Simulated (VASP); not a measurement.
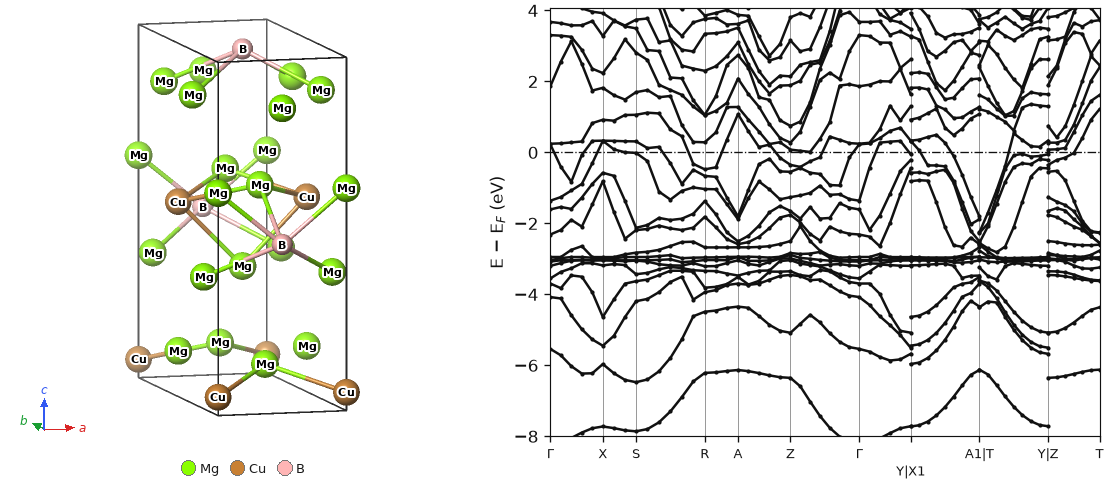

Band structure, beside the structure. Energies are counted from the Fermi level. The path has few k points, so lines between them are rough.

System: Mg₆CuB, space group Amm2 (No. 38), 8 atoms in the primitive cell.

```cif
data_structure
_symmetry_space_group_name_H-M 'P 1'
_symmetry_Int_Tables_number 1
_cell_length_a 6.3989
_cell_length_b 6.3989
_cell_length_c 3.7091
_cell_angle_alpha 90.000
_cell_angle_beta 90.000
_cell_angle_gamma 101.509
_cell_volume 148.82
loop_
_atom_site_label
_atom_site_type_symbol
_atom_site_fract_x
_atom_site_fract_y
_atom_site_fract_z
_atom_site_occupancy
Mg1 Mg 0.86267 0.13733 0.50000 1
Mg2 Mg 0.33328 0.10156 0.50000 1
Mg3 Mg 0.89844 0.66671 0.50000 1
Mg4 Mg 0.62960 0.37039 0.00000 1
Cu1 Cu 0.05195 0.94805 0.00000 1
Mg5 Mg 0.19421 0.44736 0.00000 1
Mg6 Mg 0.55264 0.80579 0.00000 1
B1 B 0.47719 0.52280 0.50000 1
```

Computed with VASP: AM05 with D4 dispersion, VASP PAW PBE potentials, recommended, no spin polarisation, no spin-orbit coupling, 5×5×7 k mesh, 520 eV cutoff, Gaussian smearing of 0.05 eV.

**Metal, semiconductor or insulator?**

A metal: bands cross the Fermi level along this path.

**Which levels at T lie nearest to the Fermi level?**

At T the nearest levels lie 2.26 eV below and 1.22 eV above the Fermi level.

The PAW data sets were made with another functional. The cell comes from a database or a generator; whether it is the stable form of this composition wasn't checked.

Cost: the AM05+D4 band structure behind this (8 atoms in its input) needed 2.2 min (wall time) on one MPI rank of Intel Xeon Platinum 8559C (Emerald Rapids). The host was shared, so the time is rough.
